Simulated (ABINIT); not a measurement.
# Rhodium (Fm-3m): phonons and their coupling to the electrons

Wanted: the coupling constant λ of Rhodium (Fm-3m) at ambient pressure.

Program: ABINIT 10.8.3. Level of theory: DFT PBE, scalar-relativistic, plane waves, PseudoDojo norm-conserving pseudopotentials. Results are calculated unless marked as measured.

The database entry behind the starting cell differs from later determinations by our own check (an axis about 0.2 % short against later determinations), so it need not match the best structure at ambient conditions.

## 1. The structure

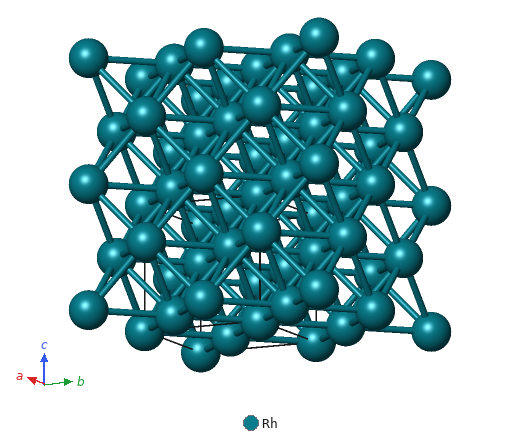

Start, viewed from a free direction; rhodium blue. 2×2×2 cells are drawn. This picture shows the conventional cell, with its axes. Some periodic images of atoms are drawn too.

## 2. A probe with smearing

A first run with smearing and empty bands tells whether the crystal has a gap, which decides between fixed occupations and smearing later on.

probe.abi reads:

```
# ground state
tolvrs 1.0d-08
prtden 1
prtwf 1

# basis, mesh and filling
ecut 40.0
ngkpt 8 8 8
nshiftk 1
shiftk 0.0 0.0 0.0
istwfk *1
occopt 7
tsmear 0.005
nband 15
nstep 100
diemac 9.0
prtebands 0
prtgsr 0

# cell and atoms
acell 5.071959174 5.071959174 5.071959174
rprim 
    0.0 0.7071067812 0.7071067812
    0.7071067812 0.0 0.7071067812
    0.7071067812 0.7071067812 0.0
ntypat 1
znucl 45
natom 1
typat 1
xred 
    0.0 0.0 0.0
pp_dirpath "./pseudo"
pseudos "Rh.upf"
```

The run is started by

```console
> OMP_NUM_THREADS=1 mpirun -n 4 abinit probe.abi > probe.log
```

Numbers of over 12 decimals in the logs are rounded to 6 here.

probe.abo, the main output file:

```text
[banners, grids, parts of the stress and lines that vanish by symmetry left out]
- input  file    -> probe.abi
- output file    -> probe.abo
- root for input  files -> probei
[...]
Symmetries : space group Fm -3 m (#225); Bravais cF (face-center cubic)
[...]
mpw =        1139          nfft =       27000          nkpt =          29
[...]
== DATASET  1 ==================================================================
[...]
cutoff_energies: {ecut:  40.0, pawecutdg:  -1.0, }
[...]
ETOT  1  -117.23054895200    -1.172E+02 2.116E-01 1.066E+02
 ETOT  2  -117.25589412538    -2.535E-02 7.920E-03 1.180E+02
 ETOT  3  -117.28769532818    -3.180E-02 9.788E-03 5.988E-02
 ETOT  4  -117.28771633695    -2.101E-05 1.635E-03 2.646E-04
 ETOT  5  -117.28771638424    -4.729E-08 1.005E-03 5.875E-06
 ETOT  6  -117.28771638541    -1.165E-09 1.372E-04 6.831E-08
 ETOT  7  -117.28771638542    -1.744E-11 8.300E-05 2.160E-11
 At SCF step    7       vres2   =  2.16E-11 < tolvrs=  1.00E-08 =>converged.
[...]
sigma(1 1)= -2.57773783E-04  sigma(3 2)=  0.00000000E+00
  sigma(2 2)= -2.57773783E-04  sigma(3 1)=  0.00000000E+00
  sigma(3 3)= -2.57773783E-04  sigma(2 1)=  0.00000000E+00
[...]
convergence: {deltae: -1.744E-11, res2:  2.160E-11, residm:  8.300E-05, diffor: null, }
etotal    :  -1.17287716E+02
[...]
sigma(1 1)= -2.57773783E-04  sigma(3 2)=  0.00000000E+00
  sigma(2 2)= -2.57773783E-04  sigma(3 1)=  0.00000000E+00
  sigma(3 3)= -2.57773783E-04  sigma(2 1)=  0.00000000E+00
[...]
- sigma(1 1)= -7.58396653E+00  sigma(3 2)=  0.00000000E+00
- sigma(2 2)= -7.58396653E+00  sigma(3 1)=  0.00000000E+00
- sigma(3 3)= -7.58396653E+00  sigma(2 1)=  0.00000000E+00
[...]
fcart     -0.0000000000E+00 -0.0000000000E+00 -0.0000000000E+00
           strten     -2.5777378292E-04 -2.5777378292E-04 -2.5777378292E-04
================================================================================

[key lines of the parts left out:]
pressure_GPa:   7.5840E+00
```

The job ended after 5.4 s (4 MPI ranks of Arm Neoverse V1, shared host).

Numbers from this step:

```
volume per atom   : 13.67 Å³
pressure          : 7.584 GPa
gap on the k-mesh : 0 eV
```

No gap opens on this mesh, so smearing is kept; the printed pressure holds the stress of the finite basis too.

## 3. Relaxing the cell and atoms

The harmonic expansion needs vanishing forces, and a free crystal bears no stress, so cell and atoms are brought to rest. Stress is more sensitive to the basis than forces are: the last 3 Ha under the cutoff are smoothed with ecutsm, and the cutoff is raised above that of the later runs.

relax.abi reads:

```
# relaxation
ionmov 2
optcell 2
dilatmx 1.08
ntime 40
tolmxf 1.0d-05
tolvrs 1.0d-14
prtwf 0
prtden 0
chksymtnons 0

# basis, mesh and filling
ecut 49.0
ecutsm 3.0
ngkpt 12 12 12
nshiftk 1
shiftk 0.0 0.0 0.0
istwfk *1
occopt 7
tsmear 0.01
nband 15
nstep 100
diemac 1000000.0
prtebands 0
prtgsr 0

# cell and atoms
acell 5.071959174 5.071959174 5.071959174
rprim 
    0.0 0.7071067812 0.7071067812
    0.7071067812 0.0 0.7071067812
    0.7071067812 0.7071067812 0.0
ntypat 1
znucl 45
natom 1
typat 1
xred 
    0.0 0.0 0.0
pp_dirpath "./pseudo"
pseudos "Rh.upf"
```

The run is started by

```console
> OMP_NUM_THREADS=1 mpirun -n 4 abinit relax.abi > relax.log
```

relax.abo, the main output file:

```text
[banners, grids, parts of the stress and lines that vanish by symmetry left out]
- input  file    -> relax.abi
- output file    -> relax.abo
- root for input  files -> relaxi
[...]
Symmetries : space group Fm -3 m (#225); Bravais cF (face-center cubic)
[...]
mpw =        1932          nfft =       46656          nkpt =          72
[...]
== DATASET  1 ==================================================================
[...]
cutoff_energies: {ecut:  49.0, pawecutdg:  -1.0, }
[...]
ETOT  1  -117.22725957096    -1.172E+02 3.185E-01 1.830E+02
 ETOT  2  -117.26138282088    -3.412E-02 1.141E-02 1.778E+02
 ETOT  3  -117.28970275490    -2.832E-02 5.836E-03 3.011E-02
 ETOT  4  -117.28970900767    -6.253E-06 3.742E-03 9.199E-04
 ETOT  5  -117.28970911758    -1.099E-07 1.894E-03 3.519E-06
[...]
At SCF step    9       vres2   =  1.12E-15 < tolvrs=  1.00E-14 =>converged.
[...]
sigma(1 1)= -2.76830739E-04  sigma(3 2)=  0.00000000E+00
  sigma(2 2)= -2.76830739E-04  sigma(3 1)=  0.00000000E+00
  sigma(3 3)= -2.76830739E-04  sigma(2 1)=  0.00000000E+00
[...]
convergence: {deltae:  4.420E-12, res2:  1.125E-15, residm:  5.294E-04, diffor: null, }
etotal    :  -1.17289709E+02
[...]
ETOT  1  -117.27791675803    -1.173E+02 5.265E-04 8.263E+01
[...]
At SCF step    9       vres2   =  1.76E-15 < tolvrs=  1.00E-14 =>converged.
[...]
sigma(1 1)= -4.20292332E-05  sigma(3 2)=  0.00000000E+00
  sigma(2 2)= -4.20292332E-05  sigma(3 1)=  0.00000000E+00
  sigma(3 3)= -4.20292332E-05  sigma(2 1)=  0.00000000E+00
[...]
convergence: {deltae: -2.714E-12, res2:  1.757E-15, residm:  1.985E-05, diffor: null, }
etotal    :  -1.17290072E+02
[...]
ETOT  1  -117.28965937018    -1.173E+02 2.581E-05 2.832E+00
[...]
At SCF step    8       vres2   =  3.02E-16 < tolvrs=  1.00E-14 =>converged.
[...]
sigma(1 1)= -2.12326748E-06  sigma(3 2)=  0.00000000E+00
  sigma(2 2)= -2.12326748E-06  sigma(3 1)=  0.00000000E+00
  sigma(3 3)= -2.12326748E-06  sigma(2 1)=  0.00000000E+00
[...]
convergence: {deltae:  4.263E-13, res2:  3.024E-16, residm:  9.821E-06, diffor: null, }
etotal    :  -1.17290081E+02
[...]
ETOT  1  -117.29008001202    -1.173E+02 8.176E-06 8.162E-03
[...]
ETOT  6  -117.29008123536    -1.521E-12 4.402E-06 2.658E-12
 ETOT  7  -117.29008123535     5.656E-12 5.386E-06 2.362E-15
 At SCF step    7       vres2   =  2.36E-15 < tolvrs=  1.00E-14 =>converged.
[...]
sigma(1 1)= -1.81527754E-08  sigma(3 2)=  0.00000000E+00
  sigma(2 2)= -1.81527754E-08  sigma(3 1)=  0.00000000E+00
  sigma(3 3)= -1.81527754E-08  sigma(2 1)=  0.00000000E+00
[...]
convergence: {deltae:  5.656E-12, res2:  2.362E-15, residm:  5.386E-06, diffor: null, }
etotal    :  -1.17290081E+02
[...]
At Broyd/MD step   4, gradients are converged :
[...]
sigma(1 1)= -1.81527754E-08  sigma(3 2)=  0.00000000E+00
  sigma(2 2)= -1.81527754E-08  sigma(3 1)=  0.00000000E+00
  sigma(3 3)= -1.81527754E-08  sigma(2 1)=  0.00000000E+00
[...]
- sigma(1 1)= -5.34073091E-04  sigma(3 2)=  0.00000000E+00
- sigma(2 2)= -5.34073091E-04  sigma(3 1)=  0.00000000E+00
- sigma(3 3)= -5.34073091E-04  sigma(2 1)=  0.00000000E+00
[...]
fcart     -0.0000000000E+00 -0.0000000000E+00 -0.0000000000E+00
           strten     -1.8152775408E-08 -1.8152775408E-08 -1.8152775408E-08
================================================================================

[key lines of the parts left out:]
pressure_GPa:   5.3407E-04
Total energy (etotal) [Ha]= -1.17290081235351E+02
```

Run time: 58 s. Hardware: 4 MPI ranks; 3.9 min of CPU time.

Relaxation path:

```csv
step,energy less that of the first step (eV),largest force (eV/Å),volume (Å³)
1,0.0000,0.0000,13.67
2,-0.0099,0.0000,14.01
3,-0.0101,0.0000,14.08
4,-0.0101,0.0000,14.08
```

```csv
"conventional cell, symmetrised",before,after,change
a (Å),3.796,3.833,+1.0 %
b (Å),3.796,3.833,+1.0 %
c (Å),3.796,3.833,+1.0 %
volume (Å³/atom),13.67,14.08,+3.0 %
```

The relaxed structure:

```xyz
1
Lattice="0.0000 1.9167 1.9167 1.9167 0.0000 1.9167 1.9167 1.9167 0.0000" Properties=species:S:1:pos:R:3 pbc="T T T"
Rh    0.0000    0.0000    0.0000
```

This step gave:

```yaml
volume_per_atom: 14.08 Å³
pressure: 5.34e-4 GPa
```

The volume changes by +3.0 % in this run and stands +3.0 % from the first cell.

## 4. Ground state

First-order wavefunctions inherit every error of the ground state, hence the very tight tolvrs. Smearing stays on, as the first look found no gap above 0.3 eV.

gs.abi reads:

```
# ground state
tolvrs 1.0d-16
prtden 1
prtwf 1

# basis, mesh and filling
ecut 40.0
ngkpt 12 12 12
nshiftk 1
shiftk 0.0 0.0 0.0
istwfk *1
occopt 7
tsmear 0.01
nband 15
nstep 100
diemac 1000000.0
prtebands 0
prtgsr 0

# cell and atoms
acell 5.12226066 5.12226066 5.12226066
rprim 
    0.0 0.7071067812 0.7071067812
    0.7071067812 0.0 0.7071067812
    0.7071067812 0.7071067812 0.0
ntypat 1
znucl 45
natom 1
typat 1
xred 
    0.0 0.0 0.0
pp_dirpath "./pseudo"
pseudos "Rh.upf"
```

The run is started by

```console
> OMP_NUM_THREADS=1 mpirun -n 4 abinit gs.abi > gs.log
```

gs.abo, the main output file:

```text
[banners, grids, parts of the stress and lines that vanish by symmetry left out]
- input  file    -> gs.abi
- output file    -> gs.abo
- root for input  files -> gsi
[...]
Symmetries : space group Fm -3 m (#225); Bravais cF (face-center cubic)
[...]
mpw =        1174          nfft =       27000          nkpt =          72
[...]
== DATASET  1 ==================================================================
[...]
cutoff_energies: {ecut:  40.0, pawecutdg:  -1.0, }
[...]
ETOT  1  -117.22983270532    -1.172E+02 3.667E-01 1.082E+02
 ETOT  2  -117.25883415304    -2.900E-02 6.542E-02 1.101E+02
 ETOT  3  -117.28981772051    -3.098E-02 5.460E-03 1.688E-02
 ETOT  4  -117.28982593846    -8.218E-06 2.343E-03 5.687E-04
 ETOT  5  -117.28982605977    -1.213E-07 1.451E-03 2.411E-06
[...]
ETOT  9  -117.28982606002     1.393E-12 4.616E-04 1.762E-15
 ETOT 10  -117.28982606002    -2.146E-12 2.097E-04 9.179E-18
 At SCF step   10       vres2   =  9.18E-18 < tolvrs=  1.00E-16 =>converged.
[...]
sigma(1 1)=  3.92677130E-05  sigma(3 2)=  0.00000000E+00
  sigma(2 2)=  3.92677130E-05  sigma(3 1)=  0.00000000E+00
  sigma(3 3)=  3.92677130E-05  sigma(2 1)=  0.00000000E+00
[...]
convergence: {deltae: -2.146E-12, res2:  9.179E-18, residm:  2.097E-04, diffor: null, }
etotal    :  -1.17289826E+02
[...]
sigma(1 1)=  3.92677130E-05  sigma(3 2)=  0.00000000E+00
  sigma(2 2)=  3.92677130E-05  sigma(3 1)=  0.00000000E+00
  sigma(3 3)=  3.92677130E-05  sigma(2 1)=  0.00000000E+00
[...]
- sigma(1 1)=  1.15529600E+00  sigma(3 2)=  0.00000000E+00
- sigma(2 2)=  1.15529600E+00  sigma(3 1)=  0.00000000E+00
- sigma(3 3)=  1.15529600E+00  sigma(2 1)=  0.00000000E+00
[...]
fcart     -0.0000000000E+00 -0.0000000000E+00 -0.0000000000E+00
           strten      3.9267712960E-05  3.9267712960E-05  3.9267712960E-05
================================================================================

[key lines of the parts left out:]
pressure_GPa:  -1.1553E+00
```

It took 13 s on 4 MPI ranks.

This step gave:

| Item | Value |
| --- | --- |
| pressure | -1.155 GPa |

The cell stands at -1.2 GPa: the relaxation ran with a smoothed and higher cutoff, and the difference is a stress of the finite basis.

(Part 1 of 5 ends here.)

[Host names and launcher messages were left out of these logs when they were recorded.]

[Logs are printed without paths, hosts, clocks, repeated set-up lines and the standing remarks that a program may print on its own settings, such as how far it seeks lower states.]

[Hosts, paths, dates, database ids (printed as entryN), source tags and the programs' standing remarks are cut or masked in the printed files.]
